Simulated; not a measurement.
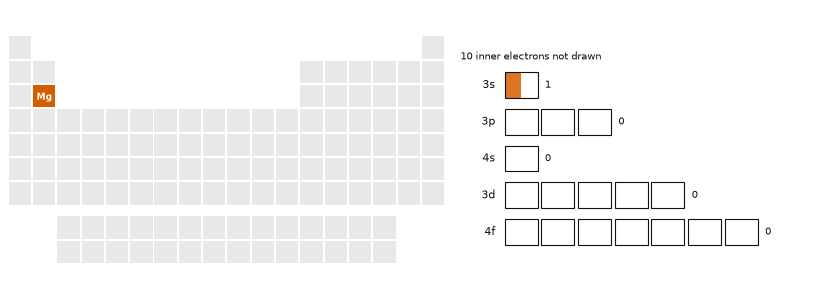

Fig. 1: Left, the place of magnesium in the periodic table; right, the outer shells as the input fills them: a box for each of the 2l + 1 orbitals, shaded by the share of the shell that is filled, with the electron count at the right.

# Atomic calculation for Mg⁺

- system: the magnesium ion Mg⁺ in the configuration [Ne] 3s1.
- method: non-relativistic Kohn-Sham, exchange-only r2SCAN, spin-unpolarised, spherical densities, point nucleus (the in-house radial solver)

**The input**
```
Z 12
configuration [Ne] 3s1 3p0 4s0 3d0 4f0
relativity non-relativistic
functional r2scan,
spin unpolarised
nucleus point
```

Energies in input and log are in hartree, lengths in bohr.

Hardware: 1 CPU thread, shared host.

The run was one of a batch that the task file lists, launched with:
```bash
python <driver script> task.json out
```

**Log**
```
1s      1   2.0000         -46.87011459
2s      1   2.0000          -3.35312137
2p      1   6.0000          -2.06942245
3s      1   1.0000          -0.39091251
3p      1   0.0000          -0.22254042
4s      1   0.0000          -0.04612351
3d      1   0.0000          -0.03542626
4f      1   0.0000          -0.02701253
Etot -199.3600932036431
Ekin 199.360093337982
Encl -474.8736968378331
Eh 91.97467362939318
Exc -15.821163333185165
err 2.1184283651298845e-07
it 14
```

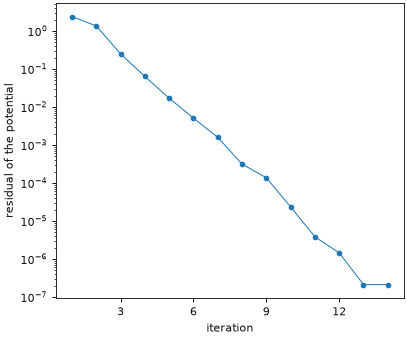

Fig. 2: Convergence: residual of the potential against the iteration. The residual falls almost steadily, with no more than small rises or pauses. It goes from 2.4 to 2.1×10⁻⁷ in 14 steps.

**Orbitals**

| orbital | occupation | energy (eV) | ⟨r⟩ (bohr) | outer maximum (bohr) |
| --- | --- | --- | --- | --- |
| 1s | 2 | −1275.4 | 0.1309 | 0.0854 |
| 2s | 2 | −91.243 | 0.6951 | 0.547 |
| 2p | 6 | −56.312 | 0.6862 | 0.481 |
| 3s | 1 | −10.637 | 2.905 | 2.43 |
| 3p | 0 | −6.056 | 3.469 | 2.93 |

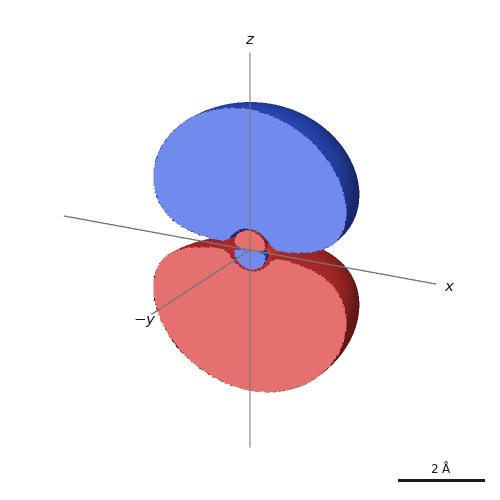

Fig. 3: The 3p(z) orbital. The surface of constant |ψ| that holds about 95 % of the electron is drawn, blue where ψ is positive and red where it is negative, with the half in front of the xz plane cut away and the cut face painted. The radial function comes from the spherical calculation and is multiplied by a real spherical harmonic; the overall sign is chosen so that the largest lobe of P(r) is positive. It has the nodal plane xy and 1 radial node, at r = 0.942 bohr. The outermost maximum of P² lies at 2.93 bohr, ⟨r⟩ = 3.47 bohr, 90 % of the charge lies within 5.24 bohr, and the eigenvalue is −6.06 eV (the orbital is empty).

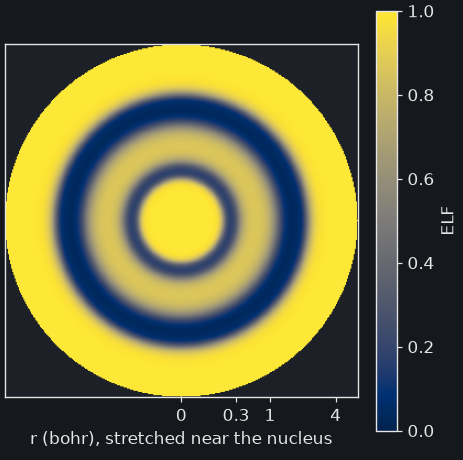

Fig. 4: The electron localisation function as a disc about the nucleus, with the radius drawn as r to the power 0.4. Rings of low ELF, its minima, lie near r = 0.0051, 0.0071, 0.0091, 0.013, 0.24 and 1.8 bohr and part the shells. Its maxima away from the nucleus lie near 0.0058 bohr (1.00), 0.0076 bohr (1.00), 0.0099 bohr (1.00), 0.014 bohr (1.00) and 0.65 bohr (0.87).

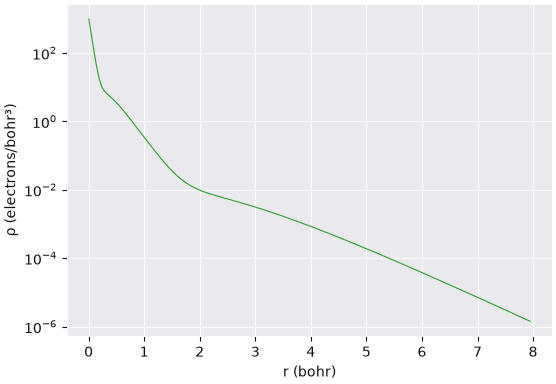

Fig. 5: The electron density ρ(r) on a logarithmic scale. The density falls from 990 electrons/bohr³ at the inner end (r = 0.0042 bohr) to 0.001 at r = 3.88 bohr, a common measure of the size of an atom or ion. The highest occupied orbital, 3s (⟨r⟩ = 2.90 bohr, −10.6 eV), is also the most diffuse and sets the fall-off far out: over the last part drawn ln ρ falls by 1.7 per bohr, against 2√(−2ε) = 1.8 for the pure exponential. At the nucleus d ln ρ/dr is −24 per bohr, near the cusp value −2Z = −24. The steps in the slope mark the shells; the radial density has its minima at 0.24 bohr.

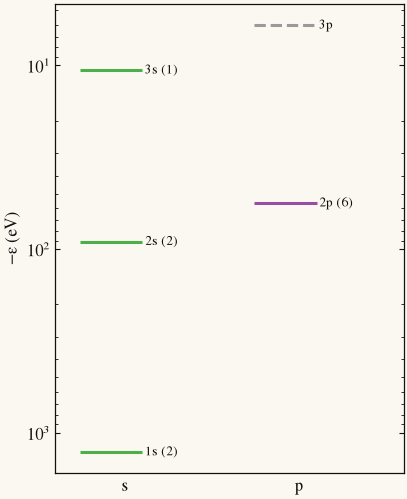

Fig. 6: The occupied levels and a few empty ones, on a logarithmic scale of binding energy, are drawn by angular momentum (occupations in brackets, empty levels dashed). The highest occupied level is 3s at −10.6 eV. From the top down the occupied levels run 3s (−10.6 eV), 2p (−56.3 eV), 2s (−91.2 eV), 1s (−1275 eV). The lowest empty level drawn is 3p at −6.06 eV. The measured ionisation energy (NIST) is 15.0 eV; minus the highest level, 10.6 eV, lies 29 % below it, as is usual for a semilocal functional, whose potential decays too fast.

**Key numbers**

- outcome: converged
- total energy: −199.360093 hartree
- kinetic energy: 199.360093 hartree
- electron–nucleus energy: −474.873697 hartree
- Hartree energy: 91.974674 hartree
- exchange–correlation energy: −15.821163 hartree
- radius at density 0.001 e/bohr³: 3.88 bohr
- SCF iterations: 14

Timing: the run behind this took 0.07 s on one thread (processor not recorded).
